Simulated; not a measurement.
# The gap of GaCuSe2 (I-42d): a ladder of methods and an error budget, part 2 of 2

The study climbs from cheap functionals to G0W0 on GaCuSe2 (I-42d) and then asks what each convergence step is worth.

Density functionals, hybrids, G0W0, plane waves, PAW. Known limits of the many-body steps: not at the basis limit; mesh may overstate the screening; d shell near the gap, gap tends to lie low; no spin-orbit coupling; coarse k mesh.

So far. Step 8 (G0W0, 4×4×4 mesh, 481 empty bands, screening to 114 eV …): Against the run with 4×4×4 mesh, 170 empty bands, screening to 57 eV, PAW set soft_1 files, the gap moves by −0.28 eV. Step 9 (G0W0, 4×4×4 mesh, 1035 empty bands, screening to 190 …): Against the run with 4×4×4 mesh, 481 empty bands, screening to 114 eV, PAW set soft_1 files, the gap moves by −0.10 eV.

In doubt: masses and optical values from hybrid runs of this build are listed as unsure (step 10), which bears on the screening that GW takes from such a start; one-shot GW on d or f shells is unsure (steps 7, 8, 9, 10, 11), so the values of those runs are not to be relied on.

**10. G0W0@HSE06, 4×4×4 mesh, 1035 empty bands, screening to 190 eV, PAW set soft_1 files**

One-shot GW remembers its start. Another functional's orbitals and levels show by how much.

This step: G0W0 on HSE06, plane waves, PAW; PAW set soft_1.

input.yaml reads:

```yaml
crystal:
  lattice:
    - [-2.80955, 2.80955, 5.513]
    - [2.80955, -2.80955, 5.513]
    - [2.80955, 2.80955, -5.513]
  atoms:
    - { symbol: Ga, position: [0.5, 0.5, 0.0] }
    - { symbol: Ga, position: [0.25, 0.75, 0.5] }
    - { symbol: Cu, position: [0.0, 0.0, 0.0] }
    - { symbol: Cu, position: [0.75, 0.25, 0.5] }
    - { symbol: Se, position: [0.375, 0.37562, 0.50062] }
    - { symbol: Se, position: [0.62438, 0.125, 0.99938] }
    - { symbol: Se, position: [0.875, 0.87438, 0.49938] }
    - { symbol: Se, position: [0.12562, 0.625, 0.00062] }
kpoints:
  mp_grid: { grid: [4, 4, 4] }
hamiltonian:
  xc: hse06
  pseudopotentials: { kind: paw, paw: { folder: soft_1 } }
scf:
  occupations: { method: fixed }
gw:
  n_empty_bands: 1035
  ecut_chi: 190.0
  qp_bands: [v2, c2]
  qp_kpoints: band_edges
  screening: { model: contour_deformation }
```

On the command line:

```console
$ dft run input.yaml --threads 3 --pin off --max-ram 92160MiB --backend cuda --events-out ev --progress --plain --runs-dir out --devices 1 --max-vram 13GiB
```

Run time: 6.5 min. Hardware: 1 × NVIDIA H100 80GB HBM3 (shared by 6 runs) with 3 threads of AMD EPYC 7R13 (Zen 3), shared host; peak memory 5.2 GiB; 9.3 min of CPU time.

This step gave:

```
bands summed                                 : 1099
RPA ε∞ on this mesh (eigenvalues)            : 6.953, 6.953, 7.114
plane waves in the screening matrix          : 1033
G0W0 gap on the mesh                         : 1.340 eV
k of the valence top                         : 0, 0, 0
k of the conduction bottom                   : 0, 0, 0
starting gap on the mesh                     : 1.430 eV
least direct G0W0 gap on the computed points : 1.340 eV
```

Against the run with 4×4×4 mesh, 1035 empty bands, screening to 190 eV, PAW set soft_1 files on PBE, the gap moves by +0.69 eV, while the start moved by +1.20 eV.

**11. G0W0@PBE, 4×4×4 mesh, 1035 empty bands, screening to 190 eV, plasmon pole, PAW set soft_1 files**

A plasmon pole stands in for the full frequency dependence of the screening; this run shows what that costs in accuracy.

This step: G0W0 on PBE, plane waves, PAW; PAW set soft_1.

Changes to input.yaml since step 10:

```diff
@@ -17,3 +17,3 @@
 hamiltonian:
-  xc: hse06
+  xc: pbe
   pseudopotentials: { kind: paw, paw: { folder: soft_1 } }
@@ -26,2 +26,2 @@
   qp_kpoints: band_edges
-  screening: { model: contour_deformation }
+  screening: { model: godby_needs }
```

The job ended after 5.5 min (1 × NVIDIA H100 80GB HBM3 (shared by 6 runs) with 3 threads; peak memory 8.9 GiB).

This step gave:

```yaml
bands_summed: 1099
plasmon_pole_fit_frequency: 31.84 eV
rpa_eps_infinity_on_this_mesh_eigenvalues: 45.69, 45.69, 136.1
plane_waves_in_the_screening_matrix: 1033
g0w0_gap_on_the_mesh: 0.6710 eV
k_of_the_valence_top: 0, 0, 0
k_of_the_conduction_bottom: 0, 0, 0
starting_gap_on_the_mesh: 0.2316 eV
least_direct_g0w0_gap_on_the_computed_points: 0.6710 eV
```

Against the run with 4×4×4 mesh, 1035 empty bands, screening to 190 eV, PAW set soft_1 files, the gap moves by +0.017 eV.

**12. The ladder**

Times are wall times on 1 × NVIDIA H100 80GB HBM3 (shared by 6 runs) with 3 threads of AMD EPYC 7R13 (Zen 3), shared host, good to a factor of about two. G0W0 rows are gaps on the mesh, lowered by the amount that the mesh misses the start's edges, a rough step that assumes the same correction there.

| level | gap (eV) | least direct gap (eV) | time |
| --- | --- | --- | --- |
| PBE | 0.23 | 0.23 | 16 s |
| PBE+SOC | 0.20 | 0.20 | 19 s |
| r2SCAN | 0.63 | 0.63 | 19 s |
| HSE06 | 1.43 | 1.43 | 69 s |
| G0W0@PBE (170 empty bands) | 1.04 | - | 60 s |
| G0W0@PBE (481 empty bands) | 0.76 | - | 1.9 min |
| G0W0@PBE (1035 empty bands) | 0.65 | - | 7.5 min |
| G0W0@HSE06 (1035 empty bands) | 1.34 | - | 6.5 min |
| G0W0@PBE (1035 empty bands, plasmon pole) | 0.67 | - | 5.5 min |

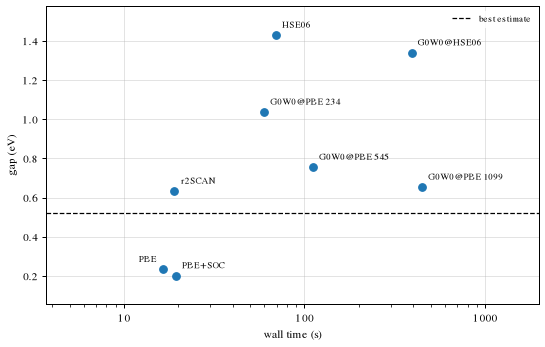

Result against wall time.

**13. Adding up the best estimate**

| term | eV | running total (eV) |
| --- | --- | --- |
| G0W0 on the mesh, top rung | 0.654 | 0.654 |
| to the limit, by a line in one over the bands through the two top rungs | −0.100 | 0.554 |
| spin-orbit change, from PBE | −0.032 | 0.522 |

Changes that are not added in, each against a run with equal bands and cutoff:

| change | eV |
| --- | --- |
| start HSE06 | +0.69 |
| plasmon pole in place of full frequency | +0.02 |

**14. Results**

```yaml
pbe_gap: 0.23 eV, direct
hse06: 1.43 eV
g0w0_top_rung_on_the_mesh: 0.65 eV
best_estimate_g0w0_pbe_with_spin_orbit_change: 0.52 eV
gw_settings_of_the_top_rung: 4×4×4 mesh, 1035 empty bands, screening to 190 eV, PAW set soft_1 files
known_limits: one-shot GW, static lattice; one k mesh, untested; mesh may overstate the screening; d shell near the gap, gap tends to lie low; coarse k mesh
```

In words: The best estimate for G0W0@PBE is 0.52 eV, direct on the mesh, against 0.20 eV at the start (both with spin-orbit coupling). The pair of rungs below gives a limit −0.01 eV away. Of the changes left open the largest, +0.69 eV, comes from starting at HSE06. Among the functionals r2SCAN comes nearest: +0.08 eV from the estimate without its spin-orbit term (0.55 eV). That ranking leans on the start chosen for G0W0. The RPA ε∞ on the GW mesh averages 75.8 against 11.2 from perturbation theory, which takes a denser mesh of its own: the GW mesh overstates the screening, which tends to leave the correction low. All runs took 29 min, 77 % of it in G0W0. Against experiment, by the best estimate: the gap of 0.52 eV lies −1.20 eV from the measured 1.72 eV (transport, 2018); the gap of 0.52 eV lies −1.18 eV from the measured 1.7 eV (transport, 2018). The calculation has static nuclei and no excitons; a measured gap holds zero-point and thermal motion, which mostly lowers it. Since the estimate itself misses experiment by 1.19 eV, nearness to it is no verdict on a functional. The 4×4×4 mesh is coarse for this cell (its supercell is 27 Å along the shortest edge). The RPA ε∞ on it, from the PBE start, is 45.69 and 136.09; such meshes misread the long-range screening, most where the gap is narrow. The RPA ε∞ on this mesh reaches over 25; with a narrow direct gap a coarse mesh can overstate it, and the correction is then too small. A d shell, filled or nearly so, lies near the gap. One-shot GW converges very slowly in bands there, not always from below, and on a semilocal start the gap tends to come out low; starts rich in exact exchange can overshoot instead.

[Paths, hosts, dates, memory and timing lines, banners, echoed tables and standing remarks are left out of the program output.]

[Logs are printed without paths, hosts, clocks, repeated set-up lines and the standing remarks that a program may print on its own settings, such as how far it seeks lower states.]

[Runs of the session that timed out or met a known fault of the program may be left out.]

[Cells called generated may have been cut or substituted from an entry of the Crystallography Open Database or the Materials Project.]

[Hosts, paths, dates, database ids (printed as entryN), source tags and the programs' standing remarks are cut or masked in the printed files.]
